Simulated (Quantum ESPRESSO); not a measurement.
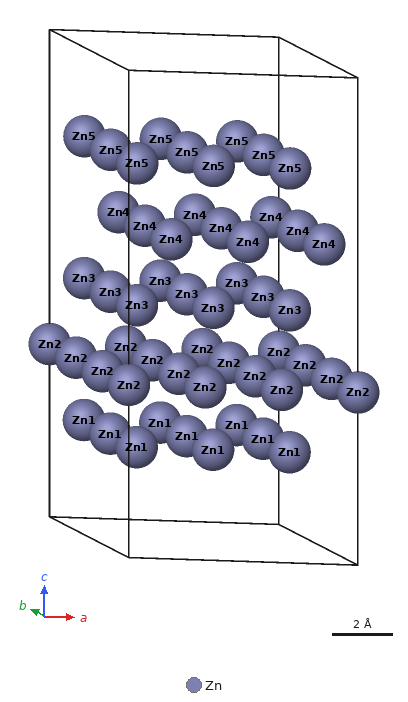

*The input geometry (spheres-only view of the 3 × 3 repeat of the cell, with the vacuum cut short, seen slightly off an axis; atoms are numbered from 1 in the order of the input). An atom can appear more than once, as a periodic image.*

**Projected density-of-states run of Zn (part 1 of 3)**

System: Zn (slab, 5 atoms in the cell).
Method: Kohn-Sham DFT of a periodic cell, RPBE with D3, unnamed-code NC SR PBE, no spin polarisation (Quantum ESPRESSO 7.5).

The structure derives from a Materials Project entry.

**The program's output**
```
This program is part of the open-source Quantum ESPRESSO suite
     for quantum simulation of materials; please cite
         "P. Giannozzi et al., J. Phys.:Condens. Matter 21 395502 (2009);
         "P. Giannozzi et al., J. Phys.:Condens. Matter 29 465901 (2017);
         "P. Giannozzi et al., J. Chem. Phys. 152 154105 (2020);
          URL
     in publications or presentations arising from this work. More details at

     IMPORTANT: XC functional enforced from input :
     Exchange-correlation= RPBE
                           (   1   4  44   4   0   0   0)
     Any further DFT definition will be discarded
     Please, verify this is what you really want

     Message from routine setup:
     using ibrav=0 with symmetry is DISCOURAGED, use correct ibrav instead

     K-points division:     npool     =       2
     Subspace diagonalization in iterative solution of the eigenvalue problem:
     a serial algorithm will be used

     G-vector sticks info
     --------------------
     sticks:   dense  smooth     PW     G-vecs:    dense   smooth      PW
     Sum         571     571    163               102951   102951   16515

     Using Slab Decomposition

     bravais-lattice index     =            0
     lattice parameter (alat)  =       8.0000  a.u.
     unit-cell volume          =     990.0642 (a.u.)^3
     number of atoms/cell      =            5
     number of atomic types    =            1
     number of electrons       =       100.00
     number of Kohn-Sham states=           64
     kinetic-energy cutoff     =      84.0000  Ry
     charge density cutoff     =     336.0000  Ry
     scf convergence threshold =      5.0E-09
     mixing beta               =       0.3000
     number of iterations used =            8  local-TF  mixing
     Exchange-correlation= RPBE
                           (   1   4  44   4   0   0   0)

     celldm(1)=   8.000000  celldm(2)=   0.000000  celldm(3)=   0.000000
     celldm(4)=   0.000000  celldm(5)=   0.000000  celldm(6)=   0.000000

     crystal axes: (cart. coord. in units of alat)
               a(1) = (   0.618171   0.000000   0.000000 )
               a(2) = (  -0.309085   0.535778   0.000000 )
               a(3) = (   0.000000   0.000000   5.838491 )

     reciprocal axes: (cart. coord. in units 2 pi/alat)
               b(1) = (  1.617677  0.933223 -0.000000 )
               b(2) = (  0.000000  1.866446  0.000000 )
               b(3) = (  0.000000 -0.000000  0.171277 )

     PseudoPot. # 1 for Zn read from file:
     Zn.upf
     Pseudo is Norm-conserving + core correction, Zval = 20.0
    unnamed make-channels, of a published file: Generated using ONCVPSP code by D. R.
     Using radial grid of 1326 points,  7 beta functions with:
                l(1) =   0
                l(2) =   0
                l(3) =   1
                l(4) =   1
                l(5) =   2
                l(6) =   2
                l(7) =   3

     atomic species   valence    mass     pseudopotential
     Zn               20.00    65.38000     Zn( 1.00)

      2 Sym. Ops. (no inversion) found

   Cartesian axes

     site n.     atom                  positions (alat units)
         1        Zn     tau(   1) = (  -0.0000000   0.3636361   1.7716182  )
         2        Zn     tau(   2) = (   0.0000000   0.0123524   2.3424011  )
         3        Zn     tau(   3) = (  -0.0000000   0.3759885   2.9192454  )
         4        Zn     tau(   4) = (   0.3090853   0.2038471   3.4960898  )
         5        Zn     tau(   5) = (  -0.0000000   0.3883409   4.0668726  )

     --------------------------------------------
     DFT-D3 Dispersion Correction (3-body terms):
     --------------------------------------------
       Reference C6 values for interpolation:

         atom   Coordination number   C6
         Zn         0.000           681.04
         Zn         1.942           306.91

       Values used:

         atom   Coordination number  R0_AB[au]  C6      C8
         Zn         6.966            3.053    306.91  23930.67
         Zn         8.678            3.053    306.91  23930.67
         Zn         8.590            3.053    306.91  23930.67
         Zn         8.678            3.053    306.91  23930.67
         Zn         6.966            3.053    306.91  23930.67

         Molecular C6 ( Ry / a.u.^6 ) =      7672.64

     number of k points=    21  Fermi-Dirac smearing, width (Ry)=  0.0037
                       cart. coord. in units 2pi/alat
        k(    1) = (   0.0000000   0.0000000   0.0000000), wk =   0.0312500
        k(    2) = (   0.0000000   0.2333058   0.0000000), wk =   0.0625000
        k(    3) = (   0.0000000   0.4666116   0.0000000), wk =   0.0625000
        k(    4) = (   0.0000000   0.6999173   0.0000000), wk =   0.0625000
        k(    5) = (   0.0000000  -0.9332231   0.0000000), wk =   0.0312500
        k(    6) = (   0.2022096   0.1166529   0.0000000), wk =   0.1250000
        k(    7) = (   0.2022096   0.3499587   0.0000000), wk =   0.1250000
        k(    8) = (   0.2022096   0.5832644   0.0000000), wk =   0.1250000
        k(    9) = (   0.2022096   0.8165702   0.0000000), wk =   0.1250000
        k(   10) = (   0.4044192   0.2333058   0.0000000), wk =   0.1250000
        k(   11) = (   0.4044192   0.4666116   0.0000000), wk =   0.1250000
        k(   12) = (   0.4044192   0.6999173   0.0000000), wk =   0.1250000
        k(   13) = (   0.4044192   0.9332231   0.0000000), wk =   0.0625000
        k(   14) = (   0.4044192   0.0000000   0.0000000), wk =   0.0625000
        k(   15) = (   0.6066287   0.3499587   0.0000000), wk =   0.1250000
        k(   16) = (   0.6066287   0.5832644   0.0000000), wk =   0.1250000
        k(   17) = (   0.6066287   0.8165702   0.0000000), wk =   0.1250000
        k(   18) = (   0.6066287  -0.1166529   0.0000000), wk =   0.1250000
        k(   19) = (  -0.8088383  -0.4666116   0.0000000), wk =   0.0625000
        k(   20) = (  -0.8088383  -0.2333058   0.0000000), wk =   0.1250000
        k(   21) = (  -0.8088383   0.0000000   0.0000000), wk =   0.0625000

     Dense  grid:   102951 G-vectors     FFT dimensions: (  30,  30, 288)

     Initial potential from superposition of free atoms

     starting charge      99.9993, renormalised to     100.0000

     negative rho (up, down):  8.775E-06 0.000E+00
     Starting wfcs are   50 randomized atomic wfcs +   14 random wfcs

     Self-consistent Calculation

     iteration #  1     ecut=    84.00 Ry     beta= 0.30
     Davidson diagonalization with overlap
     ethr =  1.00E-02,  avg # of iterations =  6.2

     Threshold (ethr) on eigenvalues was too large:
     Diagonalizing with lowered threshold

     Davidson diagonalization with overlap
     ethr =  9.74E-05,  avg # of iterations =  4.7

     total energy              =   -2090.87572101 Ry
     estimated scf accuracy    <       0.09878419 Ry

     iteration #  2     ecut=    84.00 Ry     beta= 0.30
     Davidson diagonalization with overlap
     ethr =  9.88E-05,  avg # of iterations =  1.0

     total energy              =   -2090.85621187 Ry
     estimated scf accuracy    <       0.05521683 Ry

     iteration #  3     ecut=    84.00 Ry     beta= 0.30
     Davidson diagonalization with overlap
     ethr =  5.52E-05,  avg # of iterations =  3.0

     total energy              =   -2090.86557901 Ry
     estimated scf accuracy    <       0.00241332 Ry

     iteration #  4     ecut=    84.00 Ry     beta= 0.30
     Davidson diagonalization with overlap
     ethr =  2.41E-06,  avg # of iterations =  5.5

     total energy              =   -2090.86571027 Ry
     estimated scf accuracy    <       0.00025098 Ry

     iteration #  5     ecut=    84.00 Ry     beta= 0.30
     Davidson diagonalization with overlap
     ethr =  2.51E-07,  avg # of iterations =  2.0

     total energy              =   -2090.86568688 Ry
     estimated scf accuracy    <       0.00014035 Ry

     iteration #  6     ecut=    84.00 Ry     beta= 0.30
     Davidson diagonalization with overlap
     ethr =  1.40E-07,  avg # of iterations =  2.4

     total energy              =   -2090.86567555 Ry
     estimated scf accuracy    <       0.00016573 Ry

     iteration #  7     ecut=    84.00 Ry     beta= 0.30
     Davidson diagonalization with overlap
     ethr =  1.40E-07,  avg # of iterations =  2.5

     total energy              =   -2090.86570189 Ry
     estimated scf accuracy    <       0.00001122 Ry

     iteration #  8     ecut=    84.00 Ry     beta= 0.30
     Davidson diagonalization with overlap
     ethr =  1.12E-08,  avg # of iterations =  2.0

     total energy              =   -2090.86570525 Ry
     estimated scf accuracy    <       0.00000344 Ry

     iteration #  9     ecut=    84.00 Ry     beta= 0.30
     Davidson diagonalization with overlap
     ethr =  3.44E-09,  avg # of iterations =  2.0

     total energy              =   -2090.86570849 Ry
     estimated scf accuracy    <       0.00000095 Ry

     iteration # 10     ecut=    84.00 Ry     beta= 0.30
     Davidson diagonalization with overlap
     ethr =  9.49E-10,  avg # of iterations =  4.0

     total energy              =   -2090.86570901 Ry
     estimated scf accuracy    <       0.00000006 Ry

     iteration # 11     ecut=    84.00 Ry     beta= 0.30
     Davidson diagonalization with overlap
     ethr =  5.66E-11,  avg # of iterations =  2.3

     total energy              =   -2090.86570914 Ry
     estimated scf accuracy    <       0.00000004 Ry

     iteration # 12     ecut=    84.00 Ry     beta= 0.30
     Davidson diagonalization with overlap
     ethr =  4.14E-11,  avg # of iterations =  2.9

     End of self-consistent calculation

          k = 0.0000 0.0000 0.0000 ( 12827 PWs)   bands (ev):

  -120.6609-120.5541-120.5541-120.5140-120.5140 -74.8318 -74.8309 -74.8268
   -74.7424 -74.7421 -74.7166 -74.7166 -74.7159 -74.7159 -74.6862 -74.6862
   -74.6815 -74.6815 -74.6809 -74.6809  -4.5321  -3.9502  -3.2197  -2.7797
    -2.7385  -1.9686  -1.8655  -1.7931  -1.7896  -1.6838  -1.6786  -1.6742
    -1.6701  -1.6281  -1.6279  -1.6260  -1.6252  -1.5398  -1.2931  -1.2856
    -1.1978  -1.1897  -1.1528  -1.1409  -1.0668  -1.0613  -1.0539  -1.0511
    -0.3881   1.5332   3.1579   5.8913   8.2512   9.2727  10.1597  10.4805
    12.5049  12.5086  15.2094  15.5630  18.3663  19.2063  22.4079  23.6670

          k = 0.0000 0.2333 0.0000 ( 12881 PWs)   bands (ev):

  -120.6604-120.5536-120.5536-120.5135-120.5135 -74.8370 -74.8322 -74.8263
   -74.7418 -74.7416 -74.7218 -74.7218 -74.7172 -74.7172 -74.6862 -74.6862
   -74.6855 -74.6855 -74.6829 -74.6828  -4.0619  -3.4998  -2.8439  -2.5210
    -2.5178  -1.9271  -1.8954  -1.8179  -1.7448  -1.7282  -1.7042  -1.6789
    -1.6747  -1.6599  -1.5721  -1.5586  -1.5182  -1.5164  -1.4501  -1.3342
    -1.3258  -1.2432  -1.2171  -1.1632  -1.1597  -1.0731  -1.0561  -0.9209
     0.0908   1.9032   3.7956   6.3577   8.6877   9.7273  10.6206  10.9293
    12.9487  12.9641  15.6700  15.9932  18.8387  19.0752  19.5676  19.7782

          k = 0.0000 0.4666 0.0000 ( 12861 PWs)   bands (ev):

  -120.6592-120.5524-120.5524-120.5123-120.5123 -74.8494 -74.8354 -74.8248
   -74.7404 -74.7403 -74.7343 -74.7342 -74.7205 -74.7205 -74.6985 -74.6985
   -74.6861 -74.6861 -74.6844 -74.6844  -2.8926  -2.5604  -2.3520  -2.2396
    -2.2102  -1.9964  -1.9363  -1.8757  -1.8535  -1.7728  -1.6511  -1.6326
    -1.4894  -1.4615  -1.4459  -1.4402  -1.3991  -1.3653  -1.3215  -1.3046
    -1.2717  -1.2370  -1.2100  -1.1728  -1.0907  -1.0664  -1.0234  -0.1666
     1.2621   3.0232   5.4884   7.7445   9.9824  11.0831  11.9749  12.2610
    13.3087  13.8834  14.1776  14.3671  15.0632  16.3330  17.0735  17.2598

          k = 0.0000 0.6999 0.0000 ( 12878 PWs)   bands (ev):

  -120.6579-120.5512-120.5512-120.5111-120.5111 -74.8619 -74.8387 -74.8234
   -74.7467 -74.7467 -74.7390 -74.7390 -74.7237 -74.7237 -74.7108 -74.7108
   -74.6893 -74.6893 -74.6832 -74.6832  -2.5306  -2.4626  -2.3913  -2.3447
    -2.3203  -2.1949  -2.0819  -2.0250  -1.8627  -1.7577  -1.5136  -1.5042
    -1.3741  -1.3667  -1.2820  -1.2486  -1.1988  -1.1482  -1.1422  -1.0991
    -1.0763  -0.9687  -0.9668  -0.9351  -0.9342   0.3536   0.9143   1.9155
     3.3714   4.9834   7.8507   8.3541   8.8513   9.8869  10.1209  11.1349
    12.3536  13.0000  13.3550  14.2848  14.4745  15.5103  16.4827  16.5747

          k = 0.0000-0.9332 0.0000 ( 12888 PWs)   bands (ev):

  -120.6574-120.5507-120.5507-120.5106-120.5106 -74.8670 -74.8400 -74.8229
   -74.7519 -74.7518 -74.7385 -74.7384 -74.7250 -74.7250 -74.7159 -74.7159
   -74.6906 -74.6906 -74.6827 -74.6827  -2.5826  -2.5093  -2.4501  -2.4248
    -2.3809  -2.2708  -2.1454  -2.0782  -1.8888  -1.8330  -1.5338  -1.4343
    -1.3977  -1.2979  -1.2971  -1.1451  -1.1370  -1.1012  -1.0991  -1.0429
    -0.9631  -0.8449  -0.8441  -0.8094  -0.8094   3.2443   3.5750   4.2408
     4.2760   4.3812   6.3107   7.0619   7.2923   8.5511   8.9551  10.6528
    11.9169  12.9970  13.7734  15.2029  15.7157  16.3799  16.6881  16.8134

          k = 0.2022 0.1167 0.0000 ( 12881 PWs)   bands (ev):

  -120.6604-120.5536-120.5536-120.5135-120.5135 -74.8363 -74.8329 -74.8262
   -74.7418 -74.7416 -74.7213 -74.7213 -74.7177 -74.7177 -74.6866 -74.6866
   -74.6857 -74.6857 -74.6824 -74.6824  -4.0612  -3.4992  -2.8428  -2.5212
    -2.5171  -1.9284  -1.8943  -1.8184  -1.7399  -1.7243  -1.7040  -1.6812
    -1.6752  -1.6571  -1.5750  -1.5611  -1.5196  -1.5179  -1.4453  -1.3364
    -1.3221  -1.2401  -1.2213  -1.1674  -1.1661  -1.0700  -1.0555  -0.9224
     0.0934   1.9034   3.7965   6.3579   8.6885   9.7278  10.6212  10.9299
    12.9495  12.9645  15.6709  15.9933  18.8390  19.1050  19.5549  19.8156

          k = 0.2022 0.3500 0.0000 ( 12863 PWs)   bands (ev):

  -120.6595-120.5527-120.5527-120.5127-120.5127 -74.8450 -74.8353 -74.8253
   -74.7408 -74.7406 -74.7299 -74.7299 -74.7203 -74.7203 -74.6944 -74.6944
   -74.6856 -74.6856 -74.6848 -74.6848  -3.1958  -2.7310  -2.3171  -2.1954
    -2.1644  -1.9779  -1.9308  -1.8876  -1.8421  -1.8402  -1.7747  -1.7627
    -1.7503  -1.7135  -1.4913  -1.4587  -1.4054  -1.3925  -1.3267  -1.3093
    -1.2797  -1.2497  -1.2151  -1.1664  -1.1137  -1.0955  -1.0750  -0.4456
     0.8798   2.6489   4.9534   7.2890   9.5601  10.6348  11.5353  11.8244
    13.8202  13.8633  16.3368  16.4187  16.5844  16.7232  17.0927  17.1400

          k = 0.2022 0.5833 0.0000 ( 12836 PWs)   bands (ev):

  -120.6583-120.5515-120.5515-120.5114-120.5114 -74.8564 -74.8396 -74.8238
   -74.7412 -74.7412 -74.7394 -74.7393 -74.7246 -74.7246 -74.7055 -74.7055
   -74.6901 -74.6901 -74.6835 -74.6835  -2.3451  -2.2655  -2.1912  -2.1690
    -2.1153  -2.0443  -2.0186  -1.9321  -1.8567  -1.7636  -1.7003  -1.6214
    -1.5644  -1.5075  -1.4560  -1.4478  -1.4257  -1.3656  -1.3056  -1.2059
    -1.1515  -1.1394  -1.0749  -1.0250  -1.0112  -0.2778   0.1749   1.1171
     2.5750   4.2627   7.0167   9.0985  10.8610  11.3842  11.6441  12.3187
    12.7173  13.3241  13.6475  14.1335  14.5184  15.1403  15.4009  15.6131

          k = 0.2022 0.8166 0.0000 ( 12871 PWs)   bands (ev):

  -120.6574-120.5507-120.5507-120.5106-120.5106 -74.8643 -74.8428 -74.8228
   -74.7491 -74.7491 -74.7385 -74.7384 -74.7278 -74.7278 -74.7132 -74.7132
   -74.6934 -74.6934 -74.6827 -74.6827  -2.4239  -2.3587  -2.3041  -2.2862
    -2.2217  -2.1582  -2.0947  -2.0043  -1.8575  -1.8043  -1.5958  -1.5072
    -1.4428  -1.4306  -1.2889  -1.2749  -1.2280  -1.1798  -1.1624  -1.1150
    -1.0873  -1.0627  -1.0100  -0.9379  -0.9246   2.3077   2.8654   3.8004
     5.0420   5.8378   7.0279   7.5702   8.0257   9.4332   9.9496  10.7869
    12.0500  13.4390  13.6912  14.0803  14.1531  15.0895  15.3341  15.6149

          k = 0.4044 0.2333 0.0000 ( 12852 PWs)   bands (ev):

  -120.6591-120.5524-120.5524-120.5123-120.5123 -74.8488 -74.8361 -74.8248
   -74.7404 -74.7403 -74.7338 -74.7338 -74.7210 -74.7210 -74.6990 -74.6990
   -74.6857 -74.6857 -74.6844 -74.6844  -2.8886  -2.5604  -2.3471  -2.2408
    -2.2106  -2.0005  -1.9351  -1.8718  -1.8510  -1.7741  -1.6488  -1.6241
    -1.4960  -1.4646  -1.4439  -1.4373  -1.4021  -1.3597  -1.3224  -1.3070
    -1.2730  -1.2380  -1.2119  -1.1752  -1.0894  -1.0675  -1.0276  -0.1657
     1.2668   3.0244   5.4919   7.7448   9.9868  11.0847  11.9778  12.2628
    13.3246  13.9168  14.1822  14.3622  15.0665  16.3572  17.0844  17.3023

          k = 0.4044 0.4666 0.0000 ( 12840 PWs)   bands (ev):

  -120.6583-120.5515-120.5515-120.5114-120.5114 -74.8560 -74.8400 -74.8238
   -74.7410 -74.7409 -74.7394 -74.7393 -74.7250 -74.7250 -74.7058 -74.7058
   -74.6899 -74.6899 -74.6835 -74.6835  -2.3405  -2.2667  -2.1902  -2.1700
    -2.1151  -2.0444  -2.0191  -1.9308  -1.8569  -1.7662  -1.6975  -1.6158
    -1.5691  -1.5090  -1.4572  -1.4460  -1.4234  -1.3648  -1.3076  -1.2100
    -1.1534  -1.1363  -1.0738  -1.0258  -1.0121  -0.2768   0.1751   1.1182
     2.5780   4.2637   7.0200   9.0968  10.8933  11.3650  11.6681  12.3456
    12.7255  13.3281  13.6311  14.1422  14.4943  15.1080  15.4355  15.6260

          k = 0.4044 0.6999 0.0000 ( 12873 PWs)   bands (ev):

  -120.6574-120.5507-120.5507-120.5106-120.5106 -74.8603 -74.8468 -74.8228
   -74.7452 -74.7451 -74.7384 -74.7384 -74.7318 -74.7318 -74.7097 -74.7096
   -74.6970 -74.6970 -74.6827 -74.6826  -2.1650  -2.1358  -2.1205  -2.0119
    -2.0017  -1.9741  -1.9089  -1.8783  -1.8738  -1.7338  -1.7176  -1.6803
    -1.5734  -1.5677  -1.5018  -1.4924  -1.4746  -1.4589  -1.3095  -1.2803
    -1.2509  -1.1510  -1.0362  -0.9576  -0.9564   1.9679   2.5337   3.5030
     4.9117   6.4756   9.2572   9.5515   9.6361  10.1289  10.1711  11.2073
    11.2407  11.4647  12.3955  12.6782  13.7171  14.2820  14.3262  14.7213

          k = 0.4044 0.9332 0.0000 ( 12915 PWs)   bands (ev):

  -120.6571-120.5503-120.5503-120.5102-120.5102 -74.8609 -74.8508 -74.8224
   -74.7457 -74.7457 -74.7380 -74.7380 -74.7359 -74.7359 -74.7099 -74.7099
   -74.7014 -74.7014 -74.6823 -74.6823  -2.1559  -2.1214  -2.0664  -2.0383
    -1.9855  -1.9422  -1.9067  -1.8485  -1.8270  -1.7893  -1.7136  -1.6582
    -1.6158  -1.5587  -1.4945  -1.4242  -1.4167  -1.3830  -1.3035  -1.2890
    -1.1754  -1.1267  -1.0943  -1.0744  -1.0634   5.1323   5.2358   5.7540
     5.8850   6.3445   7.3603   8.3766   8.4432   8.9427   9.5979  10.0324
    10.2421  10.6975  12.1344  12.1923  13.2699  13.5271  14.5815  14.9189

          k = 0.4044 0.0000 0.0000 ( 12859 PWs)   bands (ev):
```

Time and hardware: the Quantum ESPRESSO run behind this (5 atoms in its input) took 17 min on 2 MPI ranks of Arm Neoverse V1. The host was shared with other jobs, which can slow a run.
